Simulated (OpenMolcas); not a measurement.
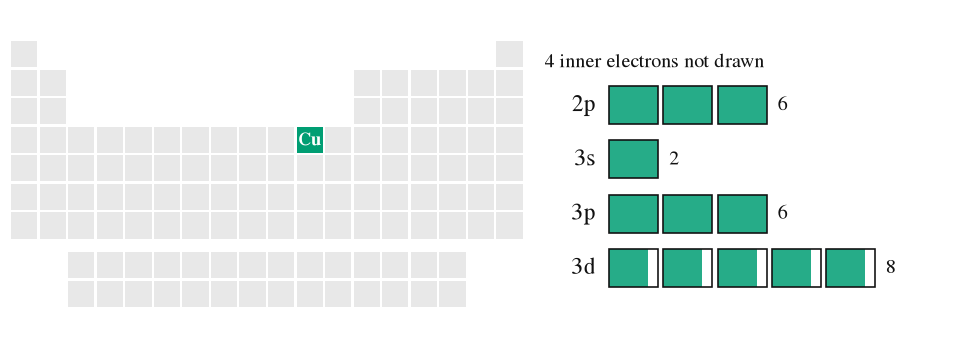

Fig. 1: Left, the place of copper in the periodic table; right, the outer shells of the leading configuration of the lowest level: a box for each of the 2l + 1 orbitals, shaded by the share of the shell that is filled, with the electron count at the right.

**Cu³⁺: multiconfigurational calculation**

System: Cu³⁺, among 5 point charges of −1 e at 1.72 Å, square pyramid (C4v), axial distortion 0.96, whose field is part of the energies.
Method: state-averaged SS-CASPT2, IPEA shift 0.25, imaginary shift 0.1 hartree, closed shells 3s 3p correlated, active space 8 electrons in the shell 3d, basis ANO-RCC-VTZP, DKH2 scalar Hamiltonian, spin-orbit coupling by RASSI with atomic mean-field integrals (OpenMolcas).

## Summary

```
                                 quantity                                                                 value
                                  outcome                                                             converged
      energy of the lowest spin-free term                                                   −1656.26406 hartree
    energy of the lowest spin-orbit level                                                   −1656.26797 hartree
                CASPT2 correlation energy                                                       −0.6068 hartree
largest spread among components of a term                                                              0.1 cm⁻¹
                  lowest reference weight                                                                 0.942
                                 hardware  1 thread of Arm Neoverse V2, 24 GiB of memory available, shared host
                                wall time                                                                 5.1 s
                              peak memory                                                              0.37 GiB
```

## Notes

Caveats: point charges lack covalency, field too small at true ligand charges.

## Input file
```
&GATEWAY
Coord
1

Cu 0.0 0.0 0.0
Basis=ANO-RCC-VTZP
Group=NoSym
NoMove
AngMom=0.0 0.0 0.0
AMFI
XField
5 Angstrom 0
1.720000 0.000000 0.000000 -1.000000
0.000000 1.720000 0.000000 -1.000000
-1.720000 0.000000 0.000000 -1.000000
0.000000 -1.720000 0.000000 -1.000000
0.000000 0.000000 1.651200 -1.000000
&SEWARD
&RASSCF
FileOrb=start.orb
Symmetry=1
Spin=3
nActEl=8 0 0
Inactive=9
Ras2=5
CIRoot=10 10 1
SDav=10
CIMx=300
Iter=120 100
PrWF=0.3
OrbListing=Nothing
MaxOrb=0
>>> COPY $Project.JobIph JOB001
&RASSCF
FileOrb=start.orb
Symmetry=1
Spin=1
nActEl=8 0 0
Inactive=9
Ras2=5
CIRoot=15 15 1
SDav=15
CIMx=300
Iter=120 100
PrWF=0.3
OrbListing=Nothing
MaxOrb=0
>>> COPY $Project.JobIph JOB002
&RASSI
NrOfJobIphs=2 10 15
1 2 3 4 5 6 7 8 9 10
1 2 3 4 5 6 7 8 9 10 11 12 13 14 15
IphNames
JOB001
JOB002
EJob
SpinOrbit
DIPRint=1.0
SOCoupling=1000.0
Subsets=2
Property=9
'ANGMOM' 1 'ANGMOM' 2 'ANGMOM' 3 'MLTPL  1' 1 'MLTPL  1' 2 'MLTPL  1' 3
'AMFI' 1 'AMFI' 2 'AMFI' 3
SOProperty=3
'ANGMOM' 1 'ANGMOM' 2 'ANGMOM' 3
>>> COPY JOB001 $Project.JobIph
&CASPT2
Multistate=10 1 2 3 4 5 6 7 8 9 10
NoMult
Frozen=5
IPEA=0.25
Imaginary=0.1
MaxIter=60
WThr=0.0 0.3 0.05
PrWF=0.5
NoMix
>>> COPY JOB002 $Project.JobIph
&CASPT2
Multistate=15 1 2 3 4 5 6 7 8 9 10 11 12 13 14 15
NoMult
Frozen=5
IPEA=0.25
Imaginary=0.1
MaxIter=60
WThr=0.0 0.3 0.05
PrWF=0.5
NoMix
```

The file start.orb holds starting orbitals from an earlier step. A driver script formed the levels outside the program, from RASSI's spin-orbit matrix and the CASPT2 energies (for multi-state variants, the effective Hamiltonian), averaged over the components of each term or state. The log and the time are those of the CASPT2 step.

Command:
```bash
OMP_NUM_THREADS=1 MOLCAS_MEM=1689 MOLCAS_PROJECT=a pymolcas a.inp > a.log  # once for each step of the input, in one work folder
```

## The program's output (extracts)
```
--- CASPT2 ---
Orbital specifications:
      -----------------------

      Symmetry species                           1
                                                 a
      Frozen orbitals                            5
      Inactive orbitals                          4
      Active orbitals                            5
      Secondary orbitals                        45
      Deleted orbitals                           0
      Number of basis functions                 59
Type of calculation                        SS-CASPT2
      Fock operator                              state-specific
      IPEA shift                                 0.25
      Real shift                                 0.00
      Imaginary shift                            0.10
      The input orbitals will be transformed to quasi-canonical
Reference energy:       -1655.6572437967
      E2 (Non-variational):      -0.6067556784
      Shift correction:          -0.0000639135
      E2 (Variational):          -0.6068195919
      Total energy:           -1656.2640633886
      Residual norm:              0.0000001072
      Reference weight:           0.94965
      Contributions to the CASPT2 correlation energy
      Active & Virtual Only:         -0.2533343961
      One Inactive Excited:          -0.2683206111
      Two Inactive Excited:          -0.0851006713
Reference energy:       -1655.6524572288
      E2 (Non-variational):      -0.6087871140
      Shift correction:          -0.0000651393
      E2 (Variational):          -0.6088522533
      Total energy:           -1656.2613094821
      Residual norm:              0.0000000862
      Reference weight:           0.94914
      Contributions to the CASPT2 correlation energy
      Active & Virtual Only:         -0.2546375726
      One Inactive Excited:          -0.2689556038
      Two Inactive Excited:          -0.0851939376
::    CASPT2 Root  1     Total energy:  -1656.26406339
::    CASPT2 Root  2     Total energy:  -1656.26130948
::    CASPT2 Root  3     Total energy:  -1656.26130949
::    CASPT2 Root  4     Total energy:  -1656.25396526
::    CASPT2 Root  5     Total energy:  -1656.25330377
::    CASPT2 Root  6     Total energy:  -1656.25330377
::    CASPT2 Root  7     Total energy:  -1656.25253542
::    CASPT2 Root  8     Total energy:  -1656.18231051
::    CASPT2 Root  9     Total energy:  -1656.16689280
::    CASPT2 Root 10     Total energy:  -1656.16689313
--- CASPT2 ---
Orbital specifications:
      -----------------------

      Symmetry species                           1
                                                 a
      Frozen orbitals                            5
      Inactive orbitals                          4
      Active orbitals                            5
      Secondary orbitals                        45
      Deleted orbitals                           0
      Number of basis functions                 59
Type of calculation                        SS-CASPT2
      Fock operator                              state-specific
      IPEA shift                                 0.25
      Real shift                                 0.00
      Imaginary shift                            0.10
      The input orbitals will be transformed to quasi-canonical
Reference energy:       -1655.5708341927
      E2 (Non-variational):      -0.6263502535
      Shift correction:          -0.0000693579
      E2 (Variational):          -0.6264196114
      Total energy:           -1656.1972538041
      Residual norm:              0.0000000446
      Reference weight:           0.94650
      Contributions to the CASPT2 correlation energy
      Active & Virtual Only:         -0.2633695897
      One Inactive Excited:          -0.2695870173
      Two Inactive Excited:          -0.0933936466
Reference energy:       -1655.5648894408
      E2 (Non-variational):      -0.6252261107
      Shift correction:          -0.0000681971
      E2 (Variational):          -0.6252943078
      Total energy:           -1656.1901837486
      Residual norm:              0.0000000496
      Reference weight:           0.94680
      Contributions to the CASPT2 correlation energy
      Active & Virtual Only:         -0.2626654641
      One Inactive Excited:          -0.2692515630
      Two Inactive Excited:          -0.0933090836
::    CASPT2 Root  1     Total energy:  -1656.19725380
::    CASPT2 Root  2     Total energy:  -1656.19018375
::    CASPT2 Root  3     Total energy:  -1656.19100082
::    CASPT2 Root  4     Total energy:  -1656.19100048
::    CASPT2 Root  5     Total energy:  -1656.18381134
::    CASPT2 Root  6     Total energy:  -1656.15336085
::    CASPT2 Root  7     Total energy:  -1656.15207434
::    CASPT2 Root  8     Total energy:  -1656.14321353
::    CASPT2 Root  9     Total energy:  -1656.14321352
::    CASPT2 Root 10     Total energy:  -1656.13446324
::    CASPT2 Root 11     Total energy:  -1656.13251464
::    CASPT2 Root 12     Total energy:  -1656.12936228
::    CASPT2 Root 13     Total energy:  -1656.12936229
::    CASPT2 Root 14     Total energy:  -1656.12938881
::    CASPT2 Root 15     Total energy:  -1655.98079397
```

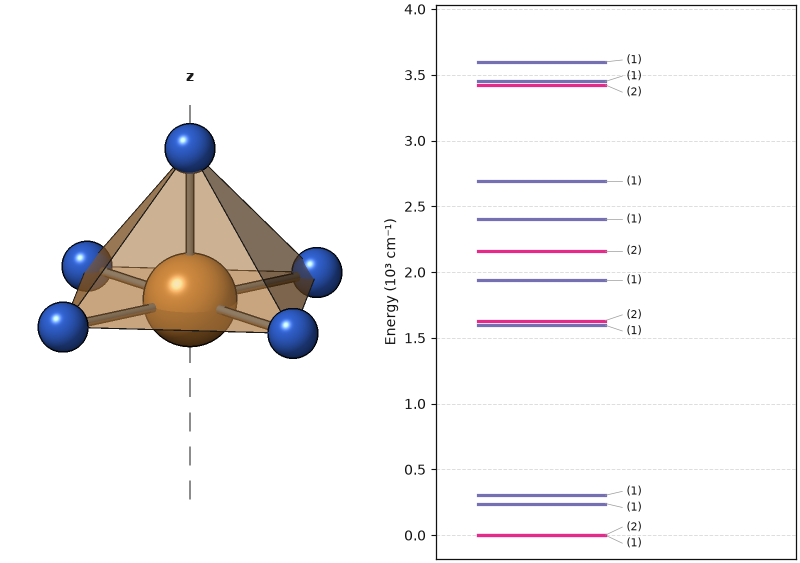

Fig. 2: Cu³⁺ (3d⁸) among 5 point charges of −1 e at 1.72 Å, arranged as: square pyramid (C4v), axial distortion 0.96, with its levels. Labels give the representation in O, Td, D4 or D3 as the site allows (double group for half-integer spin) where it could be assigned and, in brackets, the degeneracy; spin-free states, where drawn, share the zero of the spin-orbit levels. The ground level is non-degenerate, 100 % from states of spin multiplicity 3. The next level lies at 0.29 cm⁻¹.
